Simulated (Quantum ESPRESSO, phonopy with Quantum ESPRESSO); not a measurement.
# LiF (Fm-3m): phonons against volume, part 6 of 8

Wanted: mode Grüneisen parameters of LiF and a free-energy fit over volumes.

Experimental results on record:
- volume expansion coefficient 99.6 1e-6/K and heat capacity C_P per formula unit 42 J/mol/K near room temperature (given in “High-Throughput Prediction of Finite-Temperature Properties using the Quasi-Harmonic Approximation”, 2016, arXiv:1603.06924)
- volume expansion coefficient 106.5 1e-6/K near room temperature (given in “Descriptors for thermal expansion in solids”, 2017, arXiv:1701.03966)

Quantum ESPRESSO 7.5; DFT PBE, scalar-relativistic, plane waves, GBRV ultrasoft pseudopotentials.

So far. Step 5 (Zone-centre response): The Born charges sum to zero within 0.0034 e; the rest is removed before use. Acoustic frequencies in this log differ from zero by the error of the sum rule, which ph.x does not impose. Step 6 (A displaced supercell): At this level the gap is 8.82 eV on the k-mesh of the self-consistent run, which can miss the band edges.

### 8. Phonons, V/V0 1

This step: DFT PBE, scalar-relativistic, plane waves, GBRV ultrasoft pseudopotentials (phonopy with Quantum ESPRESSO 4.10.0 / 7.5).

It took 12 min on 4 threads of Arm Neoverse V1, shared host.

Numbers from this step:

```yaml
point_group: m-3m
highest_frequency: 620 cm⁻¹
debye_temperature_from_the_second_moment: 606 K
lowest_frequency_on_the_path: 0 cm⁻¹
zero_point_energy: 0.1142 eV/cell
gamma_frequencies: 0, 0, 0, 270.0, 270.0, 270.0 cm⁻¹ (negative: imaginary)
```

Phonopy, LO-TO term from ph.x's tensors. The phonon branches at the labelled points (cm⁻¹):

```
    point  branch 1  branch 2  branch 3  branch 4  branch 5  branch 6
        Γ         0         0         0       270       270       620
        X       246       246       298       298       328       434
        U       232       291       296       313       392       405
jump to K       232       291       296       313       392       405
        Γ         0         0         0       270       270       620
        L       196       196       269       269       374       580
        W       256       299       299       346       375       375
        X       246       246       298       298       328       434
```

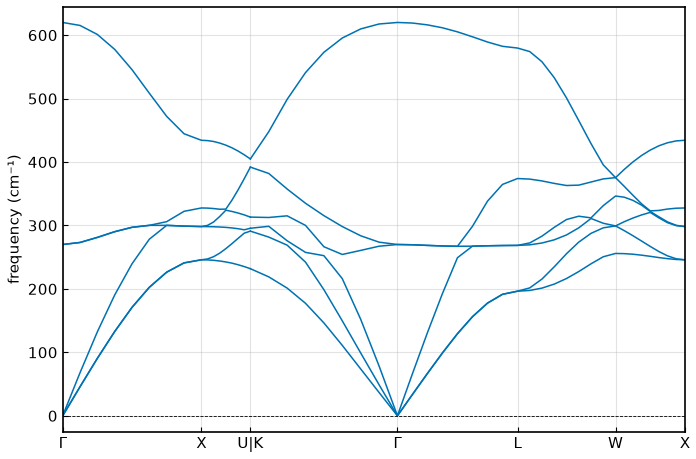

Phonon branches along the path.

Harmonic. Thermo, by row:

| T (K) | F_vib (meV/atom) | S (J/mol-atom/K) | C_V (J/mol-atom/K) |
| --- | --- | --- | --- |
| 0 | 57.1 | 0 | 0 |
| 50 | 57.06 | 0.364 | 1.245 |
| 100 | 56.3 | 2.997 | 7.489 |
| 150 | 53.69 | 7.185 | 13.19 |
| 200 | 48.83 | 11.53 | 16.87 |
| 250 | 41.8 | 15.56 | 19.18 |
| 300 | 32.78 | 19.2 | 20.66 |
| 350 | 21.97 | 22.46 | 21.66 |
| 400 | 9.55 | 25.4 | 22.36 |
| 450 | -4.31 | 28.06 | 22.86 |
| 500 | -19.49 | 30.49 | 23.23 |
| 550 | -35.88 | 32.72 | 23.51 |
| 600 | -53.37 | 34.78 | 23.73 |
| 650 | -71.9 | 36.68 | 23.9 |
| 700 | -91.37 | 38.46 | 24.04 |
| 750 | -111.7 | 40.12 | 24.15 |
| 800 | -132.9 | 41.68 | 24.25 |
| 850 | -154.9 | 43.16 | 24.32 |
| 900 | -177.7 | 44.55 | 24.39 |
| 950 | -201.1 | 45.87 | 24.44 |
| 1000 | -225.2 | 47.12 | 24.49 |

The modes has structure finer than the step of the table below, so its rows give means over 50 cm⁻¹, whole bins alone (the curve runs from -10 to 648 cm⁻¹). Peaks (cm⁻¹: height): F 221.8: 0.0192, 312.8: 0.0208, 362.5: 0.00823; Li 296.3: 0.0310, 569.4: 0.00532.

Phonopy on the run's constants, 21x21x21 mesh, Gaussian sigma 4.7 cm⁻¹. Table of modes by wavenumber; means over each step; values in 1/cm⁻¹/cell:

```csv
wavenumber (cm⁻¹),F,Li
50,3.9e-4,1.4e-4
100,0.00162,5.1e-4
150,0.00452,0.00102
200,0.0148,0.00118
250,0.0162,0.00799
300,0.0145,0.0237
350,0.00534,0.00702
400,3.8e-4,0.00230
450,5.1e-4,0.00401
500,4.5e-4,0.00430
550,6.2e-4,0.00496
600,6.3e-4,0.00281
```

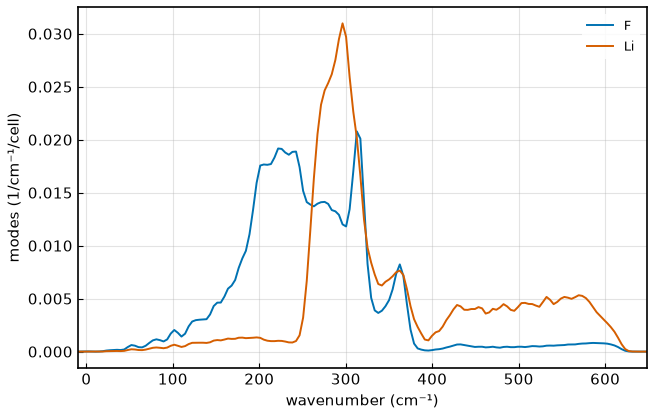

Modes, plotted against wavenumber.

No LO-TO term. Modes at Γ, with each element's share of the kinetic energy:

| mode | frequency (cm⁻¹) | symmetry | Li % | F % |
| --- | --- | --- | --- | --- |
| 1 | 0.0 | T1u | 27 | 73 |
| 2 | 0.0 | T1u | 27 | 73 |
| 3 | 0.0 | T1u | 27 | 73 |
| 4 | 270.0 | T1u | 73 | 27 |
| 5 | 270.0 | T1u | 73 | 27 |
| 6 | 270.0 | T1u | 73 | 27 |

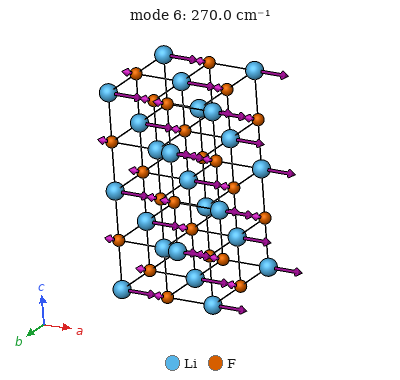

Displacement patterns of mode 6 at Γ; arrows are exaggerated. 1×1×2 conventional cells are drawn. Some periodic images of atoms are drawn too.

No mode is imaginary beyond numerical noise along the path.

The time given is that of the 2 pw.x runs on displaced cells behind this step.

The supercell is 7.0 Å across at its narrowest and was not tested against a larger one: only its own wavevectors are exact, and acoustic branches between them, with the entropy at low temperature, can be off.

### 9. Self-consistent run, V/V0 1.015

A tight ground state at this cell gives the energy of this member; its pressure is the stress at this cutoff, which can carry an offset from the finite basis.

This step: DFT PBE, scalar-relativistic, plane waves, GBRV ultrasoft pseudopotentials (Quantum ESPRESSO 7.5).

System of this step: LiF. The structure is cubic, space group Fm-3m (No. 225). Conventional cell: a = 4.086 Å, b = 4.086 Å, c = 4.086 Å, α = 90.00°, β = 90.00°, γ = 90.00°. Nearest to Li lie 6 F at 2.04 Å. Nearest to F lie 6 Li at 2.04 Å. Farther neighbours and most contacts between anions are not listed.

File scf.in:

```
&CONTROL
  calculation = 'scf'
  prefix      = 'x'
  outdir      = './tmp'
  pseudo_dir  = './pseudo'
  tprnfor     = .true.
  tstress     = .true.
/
&SYSTEM
  ibrav       = 0
  nat         = 2
  ntyp        = 2
  ecutwfc     = 45.0
  ecutrho     = 270.0
  occupations = 'fixed'
  nbnd        = 7
/
&ELECTRONS
  conv_thr         = 1.0d-12
  mixing_beta      = 0.7
  electron_maxstep = 100
/
ATOMIC_SPECIES
 Li      6.9400  Li.upf
 F      18.9984  F.upf
CELL_PARAMETERS angstrom
     0.000000000    2.042894484    2.042894484
     2.042894484    0.000000000    2.042894484
     2.042894484    2.042894484    0.000000000
ATOMIC_POSITIONS crystal
 Li     0.000000000   0.000000000   0.000000000
 F      0.500000000   0.500000000   0.500000000
K_POINTS automatic
 12 12 12 0 0 0
```

On the command line:

```sh
$ OMP_NUM_THREADS=1 mpirun -n 4 pw.x -nk 4 -in scf.in > scf.out
```

The log of the run:

```text
[banner, memory and clock lines left out]
Program PWSCF v.7.5

     Message from routine setup:
     using ibrav=0 with symmetry is DISCOURAGED, use correct ibrav instead

     G-vector sticks info

     bravais-lattice index     =            0
     lattice parameter (alat)  =       5.4596  a.u.
     unit-cell volume          =     115.0706 (a.u.)^3
     number of atoms/cell      =            2
     number of atomic types    =            2
     number of electrons       =        10.00
[...]
atom    2 type  2   force =    -0.00000000    0.00000000    0.00000000

     Total force =     0.000000     Total SCF correction =     0.000000

     Computing stress (Cartesian axis) and pressure

          total   stress  (Ry/bohr**3)                   (kbar)     P=       -9.57
  -0.00006506   0.00000000   0.00000000           -9.57        0.00        0.00
   0.00000000  -0.00006506   0.00000000            0.00       -9.57        0.00
   0.00000000   0.00000000  -0.00006506            0.00        0.00       -9.57

     XML data file, charge density, pseudopotentials, collected wavefunctions
[key lines of the parts left out:]
!    total energy              =     -63.36501275 Ry
convergence has been achieved in  11 iterations
```

Run time: 2.6 s. Hardware: 4 MPI ranks.

At this level the gap is 8.70 eV on the k-mesh of the self-consistent run, which can miss the band edges.

### 10. Born charges and dielectric tensor

In a polar crystal the Born charges and ε∞ give the long-range dipole term that a finite supercell misses. They are those of this k-mesh and were not tested on a denser one; where the gap is small they converge slowly, and the LO modes with them.

File ph.in:

```
phonons
&INPUTPH
  prefix = 'x'
  outdir = './tmp'
  fildyn = 'x.dyn'
  tr2_ph = 1.0d-18
  epsil  = .true.
/
0.000000000 0.000000000 0.000000000
```

scf.in is that of step 9.

On the command line:

```sh
$ OMP_NUM_THREADS=1 mpirun -n 4 ph.x -nk 4 -in ph.in > ph.out
```

The log of the run:

```text
[banner, memory and clock lines left out]
Program PHONON v.7.5

     ./tmp/x.save/

     IMPORTANT: XC functional enforced from input :
     Exchange-correlation= PBE
                           (   1   4   3   4   0   0   0)
     Any further DFT definition will be discarded
     Please, verify this is what you really want

     G-vector sticks info

     Reading collected, re-writing distributed wavefunctions in ./tmp/

     Number and degeneracy of irreps per q-point
       N         xq(1)         xq(2)         xq(3)   N irreps
[...]
freq (    1) =       0.536159 [THz] =      17.884354 [cm-1]
     freq (    2) =       0.536159 [THz] =      17.884354 [cm-1]
     freq (    3) =       0.536159 [THz] =      17.884354 [cm-1]
     freq (    4) =       7.724574 [THz] =     257.664041 [cm-1]
     freq (    5) =       7.724574 [THz] =     257.664041 [cm-1]
     freq (    6) =       7.724574 [THz] =     257.664041 [cm-1]
 **************************************************************************

     Mode symmetry, O_h (m-3m)  point group:

     freq (   1-   3) =         17.9  [cm-1]   --> T_1u G_15  G_4- I
     freq (   4-   6) =        257.7  [cm-1]   --> T_1u G_15  G_4- I
```

Wall time 26 s (4 MPI ranks).

The Born charges sum to zero within 0.0033 e; the rest is removed before use. Acoustic frequencies in this log differ from zero by the error of the sum rule, which ph.x does not impose.

### 11. A displaced supercell

One atom (for the harmonic constants) or a pair of atoms (for the cubic ones) is moved by a few hundredths of an ångström; the forces on all atoms give a column of force constants. The threshold is tight because the forces are small.

System of this step: LiF. The cell holds 54 atoms: 27 Li and 27 F. Cell: a = 8.667 Å, b = 8.667 Å, c = 8.667 Å, α = 60.0°, β = 60.0°, γ = 60.0°. It derives from LiF, repeated 3×3×3.

File disp-00001.in:

```
&CONTROL
  calculation = 'scf'
  prefix      = 'x'
  outdir      = './tmp'
  pseudo_dir  = './pseudo'
  tprnfor     = .true.
  disk_io     = 'none'
/
&SYSTEM
  ibrav       = 0
  nat         = 54
  ntyp        = 2
  ecutwfc     = 45.0
  ecutrho     = 270.0
  occupations = 'fixed'
  nbnd        = 137
/
&ELECTRONS
  conv_thr         = 1.0d-11
  mixing_beta      = 0.7
  electron_maxstep = 100
/
ATOMIC_SPECIES
 Li      6.9400  Li.upf
 F      18.9984  F.upf
CELL_PARAMETERS angstrom
     0.000000000    6.128683451    6.128683451
     6.128683451    0.000000000    6.128683451
     6.128683451    6.128683451    0.000000000
ATOMIC_POSITIONS crystal
 Li     0.002307532   0.000000000   0.000000000
 Li     0.333333333   0.000000000   0.000000000
 Li     0.666666667   0.000000000   0.000000000
 Li     0.000000000   0.333333333   0.000000000
 Li     0.333333333   0.333333333   0.000000000
 Li     0.666666667   0.333333333   0.000000000
 Li     0.000000000   0.666666667   0.000000000
 Li     0.333333333   0.666666667   0.000000000
 Li     0.666666667   0.666666667   0.000000000
 Li     0.000000000   0.000000000   0.333333333
 Li     0.333333333   0.000000000   0.333333333
 Li     0.666666667   0.000000000   0.333333333
 Li     0.000000000   0.333333333   0.333333333
 Li     0.333333333   0.333333333   0.333333333
 Li     0.666666667   0.333333333   0.333333333
 Li     0.000000000   0.666666667   0.333333333
 Li     0.333333333   0.666666667   0.333333333
 Li     0.666666667   0.666666667   0.333333333
 Li     0.000000000   0.000000000   0.666666667
 Li     0.333333333   0.000000000   0.666666667
 Li     0.666666667   0.000000000   0.666666667
 Li     0.000000000   0.333333333   0.666666667
 Li     0.333333333   0.333333333   0.666666667
 Li     0.666666667   0.333333333   0.666666667
 Li     0.000000000   0.666666667   0.666666667
 Li     0.333333333   0.666666667   0.666666667
 Li     0.666666667   0.666666667   0.666666667
 F      0.166666667   0.166666667   0.166666667
 F      0.500000000   0.166666667   0.166666667
 F      0.833333333   0.166666667   0.166666667
 F      0.166666667   0.500000000   0.166666667
 F      0.500000000   0.500000000   0.166666667
 F      0.833333333   0.500000000   0.166666667
 F      0.166666667   0.833333333   0.166666667
 F      0.500000000   0.833333333   0.166666667
 F      0.833333333   0.833333333   0.166666667
 F      0.166666667   0.166666667   0.500000000
 F      0.500000000   0.166666667   0.500000000
 F      0.833333333   0.166666667   0.500000000
 F      0.166666667   0.500000000   0.500000000
 F      0.500000000   0.500000000   0.500000000
 F      0.833333333   0.500000000   0.500000000
 F      0.166666667   0.833333333   0.500000000
 F      0.500000000   0.833333333   0.500000000
 F      0.833333333   0.833333333   0.500000000
 F      0.166666667   0.166666667   0.833333333
 F      0.500000000   0.166666667   0.833333333
 F      0.833333333   0.166666667   0.833333333
 F      0.166666667   0.500000000   0.833333333
 F      0.500000000   0.500000000   0.833333333
 F      0.833333333   0.500000000   0.833333333
 F      0.166666667   0.833333333   0.833333333
 F      0.500000000   0.833333333   0.833333333
 F      0.833333333   0.833333333   0.833333333
K_POINTS automatic
 3 3 3 0 0 0
```

On the command line:

```sh
$ OMP_NUM_THREADS=1 mpirun -n 2 pw.x -nk 2 -in disp-00001.in > disp-00001.out
```

The log of the run:

```text
[banner, memory and clock lines left out]
Program PWSCF v.7.5

     Message from routine setup:
     using ibrav=0 with symmetry is DISCOURAGED, use correct ibrav instead

     G-vector sticks info

     bravais-lattice index     =            0
     lattice parameter (alat)  =      16.3788  a.u.
     unit-cell volume          =    3106.9064 (a.u.)^3
     number of atoms/cell      =           54
     number of atomic types    =            2
     number of electrons       =       270.00
[...]
atom    1 type  1   force =    -0.00000000   -0.00182898   -0.00182898
     atom    2 type  1   force =    -0.00000000    0.00045370    0.00045370
     atom    3 type  1   force =     0.00000000    0.00044335    0.00044335
[...]
atom   53 type  2   force =     0.00016552   -0.00010032   -0.00010032
     atom   54 type  2   force =    -0.00016282   -0.00009970   -0.00009970

     Total force =     0.003235     Total SCF correction =     0.000000
     Message from routine punch:
     Nothing written, as per user request (disk_io='none')
[key lines of the parts left out:]
!    total energy              =   -1710.85529550 Ry
convergence has been achieved in  16 iterations
```

Wall time 13 min (2 MPI ranks); 26 min of CPU time.

### 12. Lattice dynamics at this volume, V/V0 1.015

This step: DFT PBE, scalar-relativistic, plane waves, GBRV ultrasoft pseudopotentials (phonopy with Quantum ESPRESSO 4.10.0 / 7.5).

Wall time 13 min (4 threads); 51 min of CPU time.

No mode is imaginary beyond numerical noise along the path. The highest zone-centre mode (no LO–TO term) moved by -4.7 % for a volume change of +1.5 %.

The time given is that of the 2 pw.x runs on displaced cells behind this step.

### 13. Self-consistent run, V/V0 0.985

A tight ground state at this cell gives the energy of this member; its pressure is the stress at this cutoff, which can carry an offset from the finite basis.

This step: DFT PBE, scalar-relativistic, plane waves, GBRV ultrasoft pseudopotentials (Quantum ESPRESSO 7.5).

System of this step: LiF. Symmetry: Fm-3m, No. 225, cubic system. The conventional cell has a = 4.045 Å, b = 4.045 Å, c = 4.045 Å, α = 90.00°, β = 90.00°, γ = 90.00°. Nearest to Li lie 6 F at 2.02 Å. Nearest to F lie 6 Li at 2.02 Å. Farther neighbours and most contacts between anions are not listed.

scf.in, as its differences from that of step 10:

```diff
@@ -26,5 +26,5 @@
 CELL_PARAMETERS angstrom
-     0.000000000    2.042894484    2.042894484
-     2.042894484    0.000000000    2.042894484
-     2.042894484    2.042894484    0.000000000
+     0.000000000    2.022565827    2.022565827
+     2.022565827    0.000000000    2.022565827
+     2.022565827    2.022565827    0.000000000
 ATOMIC_POSITIONS crystal
```

On the command line:

```sh
$ OMP_NUM_THREADS=1 mpirun -n 4 pw.x -nk 4 -in scf.in > scf.out
```

The log of the run:

```text
[banner, memory and clock lines left out]
Program PWSCF v.7.5

     Message from routine setup:
     using ibrav=0 with symmetry is DISCOURAGED, use correct ibrav instead

     G-vector sticks info

     bravais-lattice index     =            0
     lattice parameter (alat)  =       5.4053  a.u.
     unit-cell volume          =     111.6695 (a.u.)^3
     number of atoms/cell      =            2
     number of atomic types    =            2
     number of electrons       =        10.00
[...]
atom    2 type  2   force =     0.00000000    0.00000000    0.00000000

     Total force =     0.000000     Total SCF correction =     0.000000

     Computing stress (Cartesian axis) and pressure

          total   stress  (Ry/bohr**3)                   (kbar)     P=       10.66
   0.00007248  -0.00000000  -0.00000000           10.66       -0.00       -0.00
  -0.00000000   0.00007248  -0.00000000           -0.00       10.66       -0.00
  -0.00000000  -0.00000000   0.00007248           -0.00       -0.00       10.66

     XML data file, charge density, pseudopotentials, collected wavefunctions
[key lines of the parts left out:]
!    total energy              =     -63.36500239 Ry
convergence has been achieved in  11 iterations
```

It took 2.5 s on 4 MPI ranks.

The run ends at a pressure of 1.07 GPa.

### 14. Zone-centre response

In a polar crystal the Born charges and ε∞ give the long-range dipole term that a finite supercell misses. They are those of this k-mesh and were not tested on a denser one; where the gap is small they converge slowly, and the LO modes with them.

ph.in is that of step 10.

scf.in is that of step 13.

On the command line:

```sh
$ OMP_NUM_THREADS=1 mpirun -n 4 ph.x -nk 4 -in ph.in > ph.out
```

The log of the run:

```text
[banner, memory and clock lines left out]
Program PHONON v.7.5

     ./tmp/x.save/

     IMPORTANT: XC functional enforced from input :
     Exchange-correlation= PBE
                           (   1   4   3   4   0   0   0)
     Any further DFT definition will be discarded
     Please, verify this is what you really want

     G-vector sticks info

     Reading collected, re-writing distributed wavefunctions in ./tmp/

     Number and degeneracy of irreps per q-point
       N         xq(1)         xq(2)         xq(3)   N irreps
[...]
freq (    1) =       0.521900 [THz] =      17.408726 [cm-1]
     freq (    2) =       0.521900 [THz] =      17.408726 [cm-1]
     freq (    3) =       0.521900 [THz] =      17.408726 [cm-1]
     freq (    4) =       8.484933 [THz] =     283.026915 [cm-1]
     freq (    5) =       8.484933 [THz] =     283.026915 [cm-1]
     freq (    6) =       8.484933 [THz] =     283.026915 [cm-1]
 **************************************************************************

     Mode symmetry, O_h (m-3m)  point group:

     freq (   1-   3) =         17.4  [cm-1]   --> T_1u G_15  G_4- I
     freq (   4-   6) =        283.0  [cm-1]   --> T_1u G_15  G_4- I
```

The job ended after 26 s (4 MPI ranks).

ε∞:

```
2.05 0.00 0.00
0.00 2.05 0.00
0.00 0.00 2.05
```

The Born charges sum to zero within 0.0034 e; the rest is removed before use. Acoustic frequencies in this log differ from zero by the error of the sum rule, which ph.x does not impose.

### 15. A displaced supercell

One atom (for the harmonic constants) or a pair of atoms (for the cubic ones) is moved by a few hundredths of an ångström; the forces on all atoms give a column of force constants. The threshold is tight because the forces are small.

System of this step: LiF. The cell holds 54 atoms: 27 Li and 27 F. Cell: a = 8.581 Å, b = 8.581 Å, c = 8.581 Å, α = 60.0°, β = 60.0°, γ = 60.0°. It derives from LiF, repeated 3×3×3.

disp-00001.in, as its differences from that of step 11:

```diff
@@ -26,7 +26,7 @@
 CELL_PARAMETERS angstrom
-     0.000000000    6.128683451    6.128683451
-     6.128683451    0.000000000    6.128683451
-     6.128683451    6.128683451    0.000000000
+     0.000000000    6.067697480    6.067697480
+     6.067697480    0.000000000    6.067697480
+     6.067697480    6.067697480    0.000000000
 ATOMIC_POSITIONS crystal
- Li     0.002307532   0.000000000   0.000000000
+ Li     0.002330725   0.000000000   0.000000000
  Li     0.333333333   0.000000000   0.000000000
```

On the command line:

```sh
$ OMP_NUM_THREADS=1 mpirun -n 2 pw.x -nk 2 -in disp-00001.in > disp-00001.out
```

The log of the run:

```text
[banner, memory and clock lines left out]
Program PWSCF v.7.5

     Message from routine setup:
     using ibrav=0 with symmetry is DISCOURAGED, use correct ibrav instead

     G-vector sticks info

     bravais-lattice index     =            0
     lattice parameter (alat)  =      16.2158  a.u.
     unit-cell volume          =    3015.0766 (a.u.)^3
     number of atoms/cell      =           54
     number of atomic types    =            2
     number of electrons       =       270.00
[...]
atom    1 type  1   force =    -0.00000000   -0.00200307   -0.00200307
     atom    2 type  1   force =    -0.00000000    0.00046685    0.00046685
     atom    3 type  1   force =     0.00000000    0.00045601    0.00045601
[...]
atom   53 type  2   force =     0.00016819   -0.00010185   -0.00010185
     atom   54 type  2   force =    -0.00016542   -0.00010119   -0.00010119

     Total force =     0.003461     Total SCF correction =     0.000000
     Message from routine punch:
     Nothing written, as per user request (disk_io='none')
[key lines of the parts left out:]
!    total energy              =   -1710.85500820 Ry
convergence has been achieved in  13 iterations
```

Wall time 11 min (2 MPI ranks); 22 min of CPU time.

[end of part 6 of 8]

[Logs are printed without paths, hosts, clocks, repeated set-up lines and the standing remarks that a program may print on its own settings, such as how far it seeks lower states.]

[Hosts, paths, dates, database ids (printed as entryN), source tags and the programs' standing remarks are cut or masked in the printed files.]

[A step with changed settings may run another functional than the one named; its input shows which.]

[Of the runs on displaced cells, only some may be shown.]
